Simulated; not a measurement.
The compound is AgBr (Fm-3m).

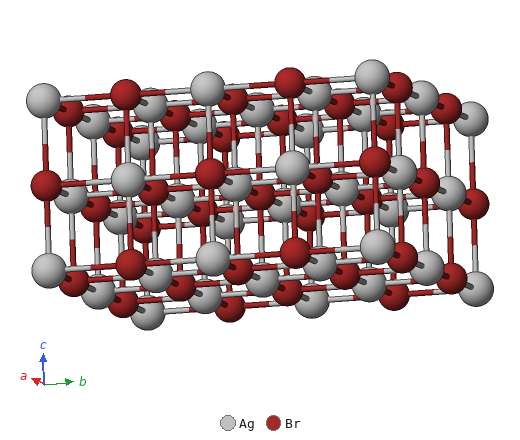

The structure (silver light grey, bromine red). 2×2×1 conventional cells are drawn. Some periodic images of atoms are drawn too.

The database entry behind the starting cell differs from later determinations by our own check (about 0.6 % short of the room-temperature cell), so it need not match the best structure at ambient conditions.

```cif
data_structure
_symmetry_space_group_name_H-M 'P 1'
_symmetry_Int_Tables_number 1
_cell_length_a 4.0590
_cell_length_b 4.0590
_cell_length_c 4.0590
_cell_angle_alpha 60.000
_cell_angle_beta 60.000
_cell_angle_gamma 60.000
_cell_volume 47.29
loop_
_atom_site_label
_atom_site_type_symbol
_atom_site_fract_x
_atom_site_fract_y
_atom_site_fract_z
_atom_site_occupancy
Ag1 Ag 0.00000 0.00000 0.00000 1
Br2 Br 0.50000 0.50000 0.50000 1
```

The cell and positions come from the Crystallography Open Database and are kept as given unless a step says otherwise. PAW set soft_2, made with PBE.

A constrained-RPA run (non-magnetic PBE; Ag d + anion p, bands v8 to v1, 6×6×6 mesh, medium accuracy) builds 8 functions on bands 5.3 eV wide, with 16.0 electrons in the window. The bare on-site interaction is 18.7 eV and the bare J 0.71 eV.

Question: Estimate U, U′ and J.

On the Ag d shell, U = 5.88 eV (31 % of the bare value), U′ = 4.78 eV, J = 0.55 eV.

The parent state is non-magnetic and the interaction static (zero frequency); U depends on the window and the orbitals, so it belongs to this model alone. A window that holds the anion p bands defines a model with explicit ligands; its U belongs to that model and is not the U of DFT+U.

Run time: 8.7 min on 4 threads of Arm Neoverse V2, shared host (SCF and constrained RPA, PBE, AgBr, 2 atoms, k-mesh 12×12×12, cutoff 420 eV, screening k-mesh 6×6×6).

[Paths, hosts, dates, memory and timing lines, banners, echoed tables and standing remarks are left out of the program output.]

[Logs are printed without paths, hosts, clocks, repeated set-up lines and the standing remarks that a program may print on its own settings, such as how far it seeks lower states.]

[Runs of the session that timed out or met a known fault of the program may be left out.]

[Hosts, paths, dates, database ids (printed as entryN), source tags and the programs' standing remarks are cut or masked in the printed files.]
